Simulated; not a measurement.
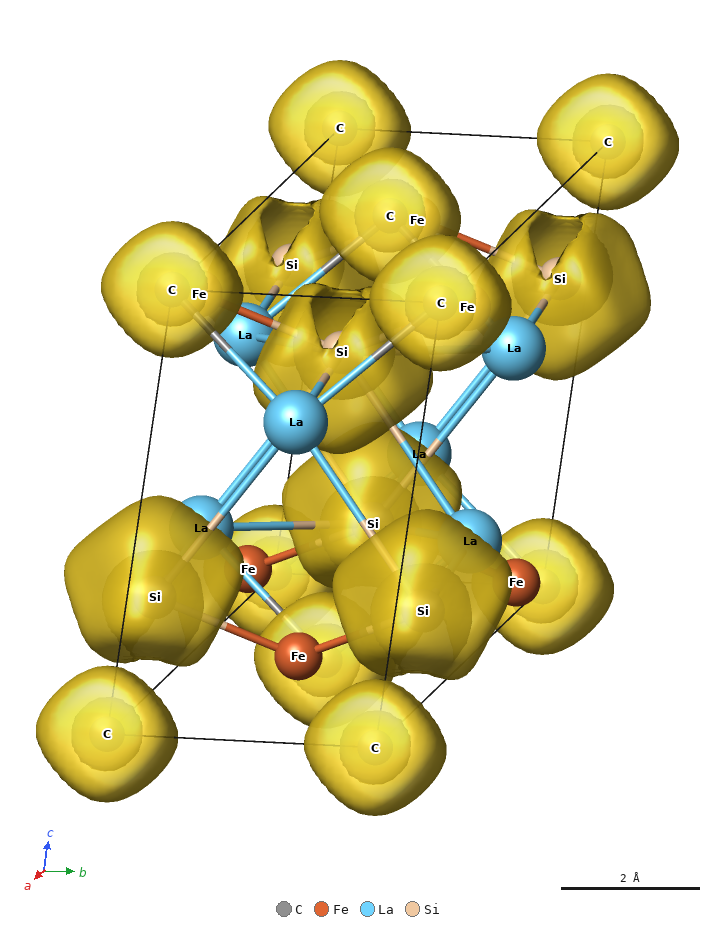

*La2Fe2Si2C. Isosurface of the electron localisation function at 0.65 (yellow), seen slightly off an axis. Only the valence region is drawn (cores and ρ < 0.01 e/Å³ removed). Sticks mark near contacts.*

Space group C2/m; a structure from a database of computed crystals, not necessarily the ambient phase; computed without spin polarisation.

Theory: DFT r2SCAN, scalar-relativistic, plane waves, PAW.

Identify the bonds, lone pairs and shells in this picture.

At this value the surface marks out two regions wrapped around C (the valence shell of each) and four regions wrapped around Si (the valence shell of each), counted in one cell of 14 atoms. Any copies at cell faces, edges or corners count once.

Values along the shortest contacts:
Fe–C (1.78 Å): the ELF peaks at about 0.80 in the valence shell of C, 0.6 Å from its nucleus, and is about 0.35 at the midpoint. Fe–Si (2.27 Å): the ELF peaks at about 0.70 in the valence shell of Si, 0.9 Å from its nucleus, and is about 0.45 at the midpoint.

Does the calculation give a band gap?

It is metallic or semimetallic at this level of theory: no gap opens.

The r2SCAN cell relaxation behind this (7 atoms in its input) needed 52 s of wall time on 8 threads of Intel Xeon 6975P-C (Granite Rapids), with a peak memory of 1.5 GiB. Launch command: `dft run input.yaml --threads 8 --pin off --max-ram 14336MiB --backend cpu --events-out ev --progress --plain --runs-dir out`. The host was shared, so the time is rough. The program was a development build.
